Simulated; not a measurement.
## In_i (6-fold void) (+3) in a 80-atom cell of In2O3 (R-3c)

How does the lattice of In2O3 (R-3c) respond to In_i (6-fold void) at charge +3, and which states lie at the filling edge? The model is a cell of 80 host atoms with 1 In put in.

Main program and level: unnamed code; plane-wave PAW DFT, r2SCAN; relaxation and single points of a defect supercell at fixed charge in a uniform background.

## (1) The structure

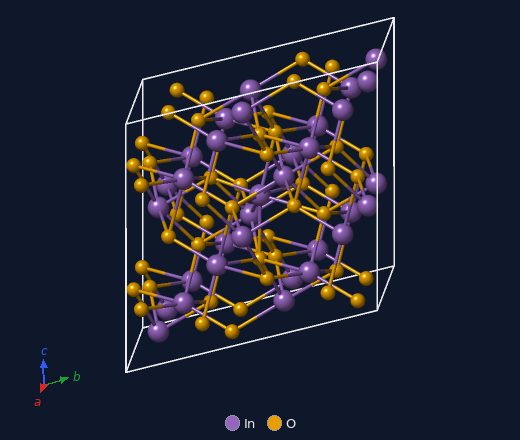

Start, viewed slightly off an axis; indium purple, oxygen orange. Bonds to atoms that aren't drawn are left out.

The cell holds 81 atoms: 33 In and 48 O. Its edges and angles: a = 11.607 Å, b = 11.607 Å, c = 11.607 Å, α = 56.7°, β = 56.7°, γ = 56.7°. It derives from In2O3 (space group R-3c). Nearest the centre at fractional (0.267, 0.221, 0.262): In81 at 0.00 Å, O8 at 2.10 Å, O7 at 2.10 Å, In1 at 2.10 Å, In3 at 2.10 Å, O6 at 2.31 Å, O10 at 2.31 Å, O9 at 2.50 Å. The cell carries charge +3.

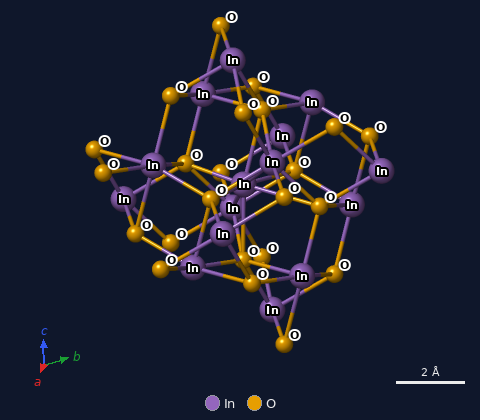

The atoms within 5 Å of the centre.

Known beforehand: the electronic dielectric constant, (5.22, 5.22, 4.98), and the static one, (12.14, 12.14, 15.15), computed on the host (DFPT, PBEsol, on the r2SCAN cell), and a cell off the functional's own equilibrium shifts the ionic part.

The cell's shortest repeat is 11.0 Å.

## (2) Geometry, r2SCAN

Each atom starts 0.05 Å or so off its site in a random direction. Forces are taken at one point at (¼, ¼, ¼). The cell holds 3 electrons fewer than the neutral one, with a uniform background that keeps it neutral on the whole.

Input file qp3.relax/input.yaml:

```yaml
crystal:
  lattice:
    - [5.50869548, 3.18044685, 9.70899349]
    - [-5.50869548, 3.18044685, 9.70899349]
    - [0.0, -6.36089361, 9.70899352]
  atoms:
    - { symbol: In, position: [0.32146711, 0.32146711, 0.32146711] }
    - { symbol: In, position: [0.42853289, 0.42853289, 0.42853289] }
    - { symbol: In, position: [0.17853289, 0.17853289, 0.17853289] }
    - { symbol: In, position: [0.07146711, 0.07146711, 0.07146711] }
    - { symbol: O, position: [0.02329444, 0.375, 0.22670556] }
    - { symbol: O, position: [0.375, 0.22670556, 0.02329444] }
    - { symbol: O, position: [0.22670556, 0.02329444, 0.375] }
    - { symbol: O, position: [0.47670556, 0.125, 0.27329444] }
    - { symbol: O, position: [0.27329444, 0.47670556, 0.125] }
    - { symbol: O, position: [0.125, 0.27329444, 0.47670556] }
    - { symbol: In, position: [0.32146711, 0.32146711, 0.82146711] }
    - { symbol: In, position: [0.42853289, 0.42853289, 0.92853289] }
    - { symbol: In, position: [0.17853289, 0.17853289, 0.67853289] }
    - { symbol: In, position: [0.07146711, 0.07146711, 0.57146711] }
    - { symbol: O, position: [0.02329444, 0.375, 0.72670556] }
    - { symbol: O, position: [0.375, 0.22670556, 0.52329444] }
    - { symbol: O, position: [0.22670556, 0.02329444, 0.875] }
    - { symbol: O, position: [0.47670556, 0.125, 0.77329444] }
    - { symbol: O, position: [0.27329444, 0.47670556, 0.625] }
    - { symbol: O, position: [0.125, 0.27329444, 0.97670556] }
    - { symbol: In, position: [0.32146711, 0.82146711, 0.32146711] }
    - { symbol: In, position: [0.42853289, 0.92853289, 0.42853289] }
    - { symbol: In, position: [0.17853289, 0.67853289, 0.17853289] }
    - { symbol: In, position: [0.07146711, 0.57146711, 0.07146711] }
    - { symbol: O, position: [0.02329444, 0.875, 0.22670556] }
    - { symbol: O, position: [0.375, 0.72670556, 0.02329444] }
    - { symbol: O, position: [0.22670556, 0.52329444, 0.375] }
    - { symbol: O, position: [0.47670556, 0.625, 0.27329444] }
    - { symbol: O, position: [0.27329444, 0.97670556, 0.125] }
    - { symbol: O, position: [0.125, 0.77329444, 0.47670556] }
    - { symbol: In, position: [0.32146711, 0.82146711, 0.82146711] }
    - { symbol: In, position: [0.42853289, 0.92853289, 0.92853289] }
    - { symbol: In, position: [0.17853289, 0.67853289, 0.67853289] }
    - { symbol: In, position: [0.07146711, 0.57146711, 0.57146711] }
    - { symbol: O, position: [0.02329444, 0.875, 0.72670556] }
    - { symbol: O, position: [0.375, 0.72670556, 0.52329444] }
    - { symbol: O, position: [0.22670556, 0.52329444, 0.875] }
    - { symbol: O, position: [0.47670556, 0.625, 0.77329444] }
    - { symbol: O, position: [0.27329444, 0.97670556, 0.625] }
    - { symbol: O, position: [0.125, 0.77329444, 0.97670556] }
    - { symbol: In, position: [0.82146711, 0.32146711, 0.32146711] }
    - { symbol: In, position: [0.92853289, 0.42853289, 0.42853289] }
    - { symbol: In, position: [0.67853289, 0.17853289, 0.17853289] }
    - { symbol: In, position: [0.57146711, 0.07146711, 0.07146711] }
    - { symbol: O, position: [0.52329444, 0.375, 0.22670556] }
    - { symbol: O, position: [0.875, 0.22670556, 0.02329444] }
    - { symbol: O, position: [0.72670556, 0.02329444, 0.375] }
    - { symbol: O, position: [0.97670556, 0.125, 0.27329444] }
    - { symbol: O, position: [0.77329444, 0.47670556, 0.125] }
    - { symbol: O, position: [0.625, 0.27329444, 0.47670556] }
    - { symbol: In, position: [0.82146711, 0.32146711, 0.82146711] }
    - { symbol: In, position: [0.92853289, 0.42853289, 0.92853289] }
    - { symbol: In, position: [0.67853289, 0.17853289, 0.67853289] }
    - { symbol: In, position: [0.57146711, 0.07146711, 0.57146711] }
    - { symbol: O, position: [0.52329444, 0.375, 0.72670556] }
    - { symbol: O, position: [0.875, 0.22670556, 0.52329444] }
    - { symbol: O, position: [0.72670556, 0.02329444, 0.875] }
    - { symbol: O, position: [0.97670556, 0.125, 0.77329444] }
    - { symbol: O, position: [0.77329444, 0.47670556, 0.625] }
    - { symbol: O, position: [0.625, 0.27329444, 0.97670556] }
    - { symbol: In, position: [0.82146711, 0.82146711, 0.32146711] }
    - { symbol: In, position: [0.92853289, 0.92853289, 0.42853289] }
    - { symbol: In, position: [0.67853289, 0.67853289, 0.17853289] }
    - { symbol: In, position: [0.57146711, 0.57146711, 0.07146711] }
    - { symbol: O, position: [0.52329444, 0.875, 0.22670556] }
    - { symbol: O, position: [0.875, 0.72670556, 0.02329444] }
    - { symbol: O, position: [0.72670556, 0.52329444, 0.375] }
    - { symbol: O, position: [0.97670556, 0.625, 0.27329444] }
    - { symbol: O, position: [0.77329444, 0.97670556, 0.125] }
    - { symbol: O, position: [0.625, 0.77329444, 0.47670556] }
    - { symbol: In, position: [0.82146711, 0.82146711, 0.82146711] }
    - { symbol: In, position: [0.92853289, 0.92853289, 0.92853289] }
    - { symbol: In, position: [0.67853289, 0.67853289, 0.67853289] }
    - { symbol: In, position: [0.57146711, 0.57146711, 0.57146711] }
    - { symbol: O, position: [0.52329444, 0.875, 0.72670556] }
    - { symbol: O, position: [0.875, 0.72670556, 0.52329444] }
    - { symbol: O, position: [0.72670556, 0.52329444, 0.875] }
    - { symbol: O, position: [0.97670556, 0.625, 0.77329444] }
    - { symbol: O, position: [0.77329444, 0.97670556, 0.625] }
    - { symbol: O, position: [0.625, 0.77329444, 0.97670556] }
    - { symbol: In, position: [0.266581, 0.22134, 0.262079] }
  host:
    repeats: [2, 2, 2]
    atoms:
      - { symbol: In, position: [0.64293421, 0.64293421, 0.64293421] }
      - { symbol: In, position: [0.85706579, 0.85706579, 0.85706579] }
      # ... 8 more atoms of the perfect host
total_charge: 3
basis:
  ecutwfc: 500
  xc_grid: 2
hamiltonian:
  xc: r2scan
  pseudopotentials: { kind: paw, paw: { folder: soft_1 } }
kpoints:
  mp_grid: { grid: [1, 1, 1], shift: [0.25, 0.25, 0.25] }
scf:
  occupations: { method: fixed }
  max_iter: 80
output:
  forces: true
  charged_corrections:
    epsilon: [5.22, 5.22, 4.98]
    static_epsilon: [12.14, 12.14, 15.15]
    defect_position: [0.266581, 0.22134, 0.262079]
relax:
  f_tol: 0.02
  max_steps: 80
  random_displacement: { amplitude: 0.05, seed: 6785 }
checkpoint:
  write: "../qp3.relax.run"
  compress: false
  write_wavefunctions: true
  write_every: 100000
```

Run with:

```sh
$ dft run input.yaml --threads 8 --pin off --max-ram 15073MiB --backend cpu --events-out ev --progress --plain --runs-dir out
```

Numbers of over 12 decimals in the logs are rounded to 6 here.

Output:

```text
[... repeated set-up lines and file paths are left out, and long positions are rounded to six places ...]
Engine: dft, aarch64-unknown-linux-gnu
Pseudopotentials: kind: paw
Pseudopotential: In, paw, valence charge 13, recommended cutoff 500 eV (meta_gga), soft_1/In.paw
Pseudopotential: O, paw, valence charge 6, recommended cutoff 500 eV (meta_gga), soft_1/O.paw
Functional definition: r2SCAN
  parameter k0 = 0.174
  parameter k1 = 0.065
  parameter a1 = 4.9479
  exchange = r2scan_x(k0 = k0, k1 = k1, a1 = a1)
  correlation = r2scan_c
Crystal: 81 atoms, lattice volume = 1020.616 Å³
Basis set: ecut = 500 eV, 25859 PW (Γ), exchange–correlation on 180×180×180 points (8 copies of the dense FFT grid, shifted against one another)
Bands: 438, of which v1, the nominal top of the filled ones, is band 357 counted from 1 (356 counted from 0)
Symmetry: 1 space group operations
k-points: 1
Non-local potential: In, projectors of the file, l = 0: 2, l = 1: 2, l = 2: 2, l = 3: 1
Non-local potential: O, projectors of the file, l = 0: 2, l = 1: 2, l = 2: 1
PAW form: soft (Blöchl's): semilocal exchange-correlation on the pseudo side does not see the compensation charge
PAW frozen core: In, regenerated for the run's functional (the file was generated under x = pbe(κ = 0.804, μ = 0.219515), c = pbe(β = 0.066725))
PAW frozen core: O, regenerated for the run's functional (the file was generated under x = pbe(κ = 0.804, μ = 0.219515), c = pbe(β = 0.066725))
PAW one-centre angular grid: In, 590 points (default); XC on 160 Gauss nodes
PAW one-centre angular grid: O, 302 points (default); XC on 160 Gauss nodes
Initial density: superposition of atomic densities (chi_scale 0.1, normalization cell, long waves kept (reshape's long-wave potential 0.41 eV rms))
Initial wavefunctions: pseudopotential atomic-orbital guess
Functional: x = r2scan, c = r2scan; τ floored in thin density (d = 2e-4 eV/Å³)
SCF iter   1: F=—  HF=-212535.326228 eV  |F-HF|=—  |Δ(HF+E_count)|=         —  Δρ=8.03e-2  dr2=4.96e1  dr2_τ=3.79e0  ethr=3.10e-3  ⟨swp⟩=5.0  Hψ=1647  notcnv=0  defer=79
preconditioner: auto → Resta (q_TF=auto, 2.571 Å⁻¹)  ε∞=4.0  [insulator: Δε(μ)=0.736 eV  Ē_g=17.905 eV  n_scr=294 (ndim 8)  ℏωp=31.1 eV  f_vac=0.000  ε∞_Penn≈4.0]
SCF iter   2: F=—  HF=-212526.546291 eV  |F-HF|=—  |Δ(HF+E_count)|=    8.78e0  Δρ=4.04e-2  dr2=1.17e1  dr2_τ=5.48e-1  ethr=3.10e-3  ⟨swp⟩=2.0  Hψ=805  notcnv=0  defer=78
SCF iter   3: F=—  HF=-212525.464759 eV  |F-HF|=—  |Δ(HF+E_count)|=    1.08e0  Δρ=1.07e-2  dr2=1.31e0  dr2_τ=1.31e-1  ethr=1.64e-3  ⟨swp⟩=2.0  Hψ=721  notcnv=0  defer=79
SCF iter   4: F=—  HF=-212525.312679 eV  |F-HF|=—  |Δ(HF+E_count)|=   1.52e-1  Δρ=4.41e-3  dr2=1.51e-1  dr2_τ=1.95e-2  ethr=1.83e-4  ⟨swp⟩=2.0  Hψ=833  notcnv=0  defer=79
SCF iter   5: F=—  HF=-212525.324483 eV  |F-HF|=—  |Δ(HF+E_count)|=   1.18e-2  Δρ=1.48e-3  dr2=1.91e-2  dr2_τ=1.67e-3  ethr=2.12e-5  ⟨swp⟩=3.0  Hψ=722  notcnv=0  defer=79
SCF iter   6: F=—  HF=-212525.327631 eV  |F-HF|=—  |Δ(HF+E_count)|=   3.15e-3  Δρ=1.01e-3  dr2=9.15e-3  dr2_τ=9.63e-4  ethr=2.67e-6  ⟨swp⟩=2.0  Hψ=721  notcnv=0  defer=79
SCF iter   7: F=—  HF=-212525.327719 eV  |F-HF|=—  |Δ(HF+E_count)|=   8.80e-5  Δρ=1.78e-4  dr2=2.72e-4  dr2_τ=3.12e-5  ethr=1.28e-6  ⟨swp⟩=2.0  Hψ=721  notcnv=0  defer=79
SCF iter   8: F=—  HF=-212525.327785 eV  |F-HF|=—  |Δ(HF+E_count)|=   6.57e-5  Δρ=1.05e-4  dr2=1.02e-4  dr2_τ=1.10e-5  ethr=3.82e-8  ⟨swp⟩=2.0  Hψ=788  notcnv=0  defer=79
SCF iter   9: F=-212525.327781 eV  HF=-212525.327782 eV  |F-HF|=1.52e-6  |Δ(HF+E_count)|=   2.68e-6  Δρ=2.57e-5  dr2=6.44e-6  dr2_τ=5.60e-7  ethr=1.40e-9  ⟨swp⟩=3.0  Hψ=1645  notcnv=0
SCF 1 converged in 9 iterations: F = -212525.327781 eV  dr2 = 6.44e-6
  greatest PAW one-centre occupation: 0.990 electrons in one spin orbital (limit 2), on the In atom at site 0 (counted from 0), in its partial waves of l = 2
relax step   1: F+E_penalty+E_count = -212525.32778055 eV  Δ(F+E_penalty+E_count) = +0.000e0 eV  max|allowed force component| = 1.716e1 eV/Å  Δτ_max = 0.0000 Å  (9 SCF iters, dr2 threshold 1.00e-5 eV, accepted)
[... the SCF cycles and remarks between the steps are left out from here to the last step ...]
relax step   2: F+E_penalty+E_count = -212531.58033686 eV  Δ(F+E_penalty+E_count) = -6.253e0 eV  max|allowed force component| = 7.322e0 eV/Å  Δτ_max = 0.1942 Å  (7 SCF iters, dr2 threshold 1.00e-4 eV, accepted)
relax step   3: F+E_penalty+E_count = -212535.06793390 eV  Δ(F+E_penalty+E_count) = -3.488e0 eV  max|allowed force component| = 1.475e0 eV/Å  Δτ_max = 0.1948 Å  (7 SCF iters, dr2 threshold 1.00e-4 eV, accepted)
relax step   4: F+E_penalty+E_count = -212536.07120113 eV  Δ(F+E_penalty+E_count) = -1.003e0 eV  max|allowed force component| = 1.612e-1 eV/Å  Δτ_max = 0.2000 Å  (7 SCF iters, dr2 threshold 1.00e-4 eV, accepted)
relax step   5: F+E_penalty+E_count = -212536.08932328 eV  Δ(F+E_penalty+E_count) = -1.812e-2 eV  max|allowed force component| = 1.234e-2 eV/Å  Δτ_max = 0.0293 Å  (8 SCF iters, dr2 threshold 1.62e-6 eV, accepted)
iter 1 solved again at ethr=5.87e-12 eV; its pass at ethr=3.10e-3 eV (dr2=4.19e-8 eV) is discarded
SCF iter   1: F=—  HF=-212536.089323 eV  |F-HF|=—  |Δ(HF+E_count)|=         —  Δρ=2.08e-6  dr2=4.22e-8  dr2_τ=2.06e-9  ethr=5.87e-12  ⟨swp⟩=2.0  Hψ=1449  notcnv=0  defer=76
SCF iter   2: F=-212536.089323 eV  HF=-212536.089323 eV  |F-HF|=1.92e-9  |Δ(HF+E_count)|=   3.41e-9  Δρ=1.14e-6  dr2=1.42e-8  dr2_τ=5.45e-10  ethr=5.87e-12  ⟨swp⟩=3.0  Hψ=1108  notcnv=0
SCF 6 converged in 2 iterations: F = -212536.089323 eV  dr2 = 1.42e-8
relax step   6: F+E_penalty+E_count = -212536.08932328 eV  Δ(F+E_penalty+E_count) = -6.810e-9 eV  max|allowed force component| = 1.239e-2 eV/Å  Δτ_max = 0.0000 Å  (2 SCF iters, accepted)
NSCF: frozen V_eff on 1 k-points
the band table was solved once a step of the walk had ended and its energy, with any forces and stress, was formed, with the checks that follow a solve (1705 applications of the Hamiltonian). They found nothing against the state; [...]
iter 1 solved again at ethr=2.00e-12 eV; its pass at ethr=3.10e-3 eV (dr2=1.43e-8 eV) is discarded
SCF iter   1: F=—  HF=-212536.089323 eV  |F-HF|=—  |Δ(HF+E_count)|=         —  Δρ=1.14e-6  dr2=1.42e-8  dr2_τ=5.45e-10  ethr=2.00e-12  ⟨swp⟩=2.0  Hψ=1559  notcnv=0
SCF iter   2: F=-212536.089323 eV  HF=-212536.089323 eV  |F-HF|=1.43e-9  |Δ(HF+E_count)|=   1.95e-9  Δρ=6.99e-7  dr2=5.85e-9  dr2_τ=1.56e-10  ethr=1.99e-12  ⟨swp⟩=2.0  Hψ=799  notcnv=0
SCF 7 converged in 2 iterations: F = -212536.089323 eV  dr2 = 5.85e-9
NSCF: frozen V_eff on 1 k-points
the band table was solved once a step of the walk had ended and its energy, with any forces and stress, was formed, with the checks that follow a solve (1205 applications of the Hamiltonian). They found nothing against the state; [...]
SCF converged after 2 iterations
Free energy (F): -212536.089323 eV
Harris-Foulkes:  -212536.089323 eV  (|F-HF|=1.43e-9)
Internal energy: -212536.089323 eV  (E = F + TS)
E sigma→0 (E₀):  -212536.089323 eV
Fermi energy:    8.828769 eV
--- Per-component energies (eV) ---
  E_band       = -36.747026
  E_kinetic    = 15401.957217
  E_local      = -45519.439804  (includes V_loc(G=0)·N_el)
  E_nonlocal   = 13383.097195
  E_hartree    = 17982.241867
  E_xc         = -7669.788686
  E_vxc        = -7906.007049  (∫ρ·V_xc dr)
  E_paw        = -147855.118428  (= ΣΔE_a)
  E_vpaw       = -11870.085628  (= ΣTr[D̂ρ^β])
  E_aug_tail   = 0.009122  (compensation charges beyond the density's cutoff)
  E_vtau       = 509.238342  (kinetic-family band-sum trace: ∫τ·v_τ [+ j·A + Jᵃ·Aᵃ] dr)
  E_ewald      = -58289.377768
  E_core_change = 30.329962  (= ΣΔE_core)
  E_smearing   = -0.000000  (= −TS)
  E_closure    = -0.000000  (closes the sum)
  E_deformation_potential = 54.268204  (in the stress; not in F)
  Σ components = -212536.089323   (vs F -212536.089323, Δ=0.00e0)
--- Forces (eV/Å), atoms counted from 1 ---
  atom   1  In    -0.00176153    -0.00127317    -0.01062582
  atom   2  In     0.00003485    -0.00077308    -0.00168348
  atom   3  In    -0.00024187     0.00054579     0.01241143
  [... 1 atom left out ...]
  atom   5  O      0.00216727     0.00349855     0.00033411
  atom   6  O      0.00108581    -0.00039063     0.00126845
  atom   7  O     -0.00296849    -0.00049257    -0.00035737
  atom   8  O      0.00066592    -0.00225353     0.00011783
  atom   9  O      0.00279799     0.00048409     0.00151898
  atom  10  O     -0.00257935     0.00076363     0.00095761
  [... 11 atoms left out ...]
  atom  22  In    -0.00332704    -0.00167936    -0.00366660
  [... 58 atoms left out ...]
  atom  81  In    -0.00127593     0.00149022    -0.00210993
  max |Σ_I F_I| component: 6.97e-4 eV/Å
--- Charged-cell corrections in eV (Makov–Payne, q = +3.000 e, ε = [12.140, 12.140, 15.150]) ---
  F (periodic)     = -212536.089323  (uncorrected; the corrections below are reported, never added to it)
  E_corr1          = +1.421996  (monopole, q²α_M/2ε̄L, of the cell on which ε is isotropic)
  F Makov-Payne    = -212534.667327  (F + E_corr1; no measured alignment; for a localised charge, not one spread in a band: unchecked)
  no potential alignment in this run, which stands beside a crystal: run the host's input off dft write-host-input, and read the two finished runs by dft place-levels (neither reads a slab, a wire or a sheet, whose cell leaves a vacuum)
--- Band table (eV) ---
  k-point 0: bands = ["-9.8304", "-9.5277", "-9.4064", "-9.3665", [... 430 left out ...] "19.9369", "20.1062", "20.2092", "20.2093"]
--- Relaxed structure (6 steps of the walk, 6 accepted, 0 SCFs on fresh bases) ---
  F+E_penalty+E_count = -212536.08932328 eV   max|allowed force component| = 1.239e-2 eV/Å
  atoms:
    - { symbol: In, position: [0.342251, 0.340419, 0.340969] }
    - { symbol: In, position: [0.440772, 0.438996, 0.439572] }
    - { symbol: In, position: [0.160182, 0.158373, 0.158937] }
    [... 1 atom left out ...]
    - { symbol: O, position: [0.043085, 0.362479, 0.217005] }
    - { symbol: O, position: [0.364240, 0.216366, 0.041944] }
    - { symbol: O, position: [0.218189, 0.041307, 0.363094] }
    - { symbol: O, position: [0.459243, 0.136328, 0.283000] }
    - { symbol: O, position: [0.284157, 0.457464, 0.136890] }
    - { symbol: O, position: [0.138104, 0.282396, 0.458056] }
    [... 11 atoms left out ...]
    - { symbol: In, position: [0.436001, 0.922148, 0.431820] }
    [... 58 atoms left out ...]
    - { symbol: In, position: [0.251178, 0.249369, 0.250018] }
```

It took 2.1 min on 8 threads of Arm Neoverse V2, shared host; peak memory 3.8 GiB.

Relaxation path:

| step | energy less that of the first step (eV) | largest force component (eV/Å) |
| --- | --- | --- |
| 1 | 0.0000 | 17.1557 |
| 2 | -6.2526 | 7.3221 |
| 3 | -9.7402 | 1.4754 |
| 4 | -10.7434 | 0.1612 |
| 5 | -10.7615 | 0.0123 |
| 6 | -10.7615 | 0.0124 |

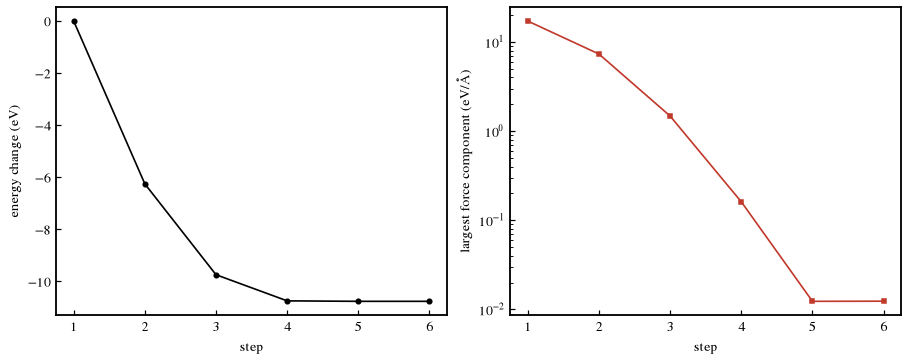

Energy and largest force along the relaxation.

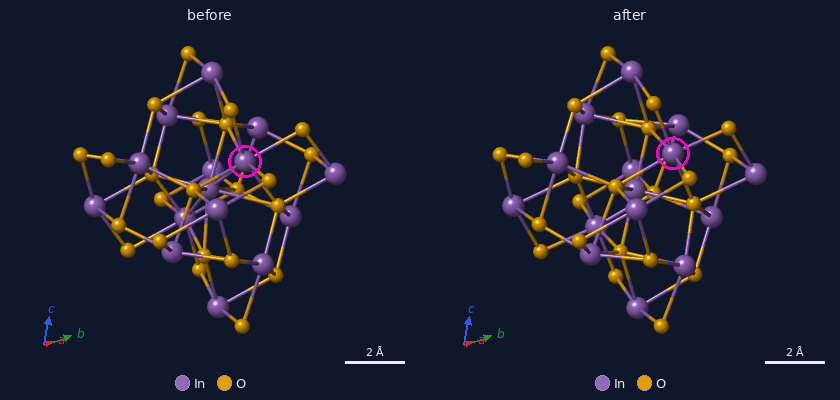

Before and after: the atoms that start within 5 Å of the centre. In1, which moves most, is ringed if it is among them.

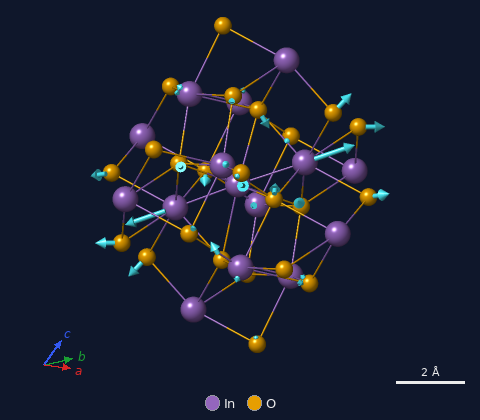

Displacements in the relaxation from the typed sites near the centre, exaggerated, the mean shift taken out; the longest in the cell stands for 0.57 Å.

The atoms that moved most (Å, from the sites as typed, ahead of the random displacement, the mean shift of all atoms taken out):

| atom | dx | dy | dz | length |
| --- | --- | --- | --- | --- |
| In1 | 0.003 | -0.001 | 0.570 | 0.570 |
| In3 | 0.003 | -0.001 | -0.570 | 0.570 |
| In2 | 0.003 | -0.001 | 0.322 | 0.322 |
| In4 | 0.003 | -0.001 | -0.322 | 0.322 |
| In81 | -0.246 | 0.113 | 0.000 | 0.271 |
| O45 | 0.125 | -0.001 | 0.228 | 0.260 |
| O29 | 0.065 | -0.106 | -0.228 | 0.260 |
| O20 | 0.063 | 0.105 | -0.228 | 0.259 |

The largest force component ends at 0.0124 eV/Å, within the tolerance of 0.02 eV/Å. The energy fell by 10.76 eV, counted from the randomly displaced start.

Neighbours of In81 at the end:

| atom | distance (Å) |
| --- | --- |
| O10 | 2.164 |
| O7 | 2.164 |
| O8 | 2.164 |
| O9 | 2.164 |
| O6 | 2.164 |
| O5 | 2.164 |
| In1 | 2.651 |
| In3 | 2.651 |

(Part 1 of 2 ends here.)

[Logs are printed without paths, hosts, clocks, repeated set-up lines and the standing remarks that a program may print on its own settings, such as how far it seeks lower states.]

[Hosts, paths, dates, database ids (printed as entryN), source tags and the programs' standing remarks are cut or masked in the printed files.]

[A defect's name tells the site on which it was built; relaxed atoms can leave that site.]

[For some hosts the program warned that the k-mesh of the response run may be too coarse for force constants and the static dielectric constant; such warnings are not shown here.]
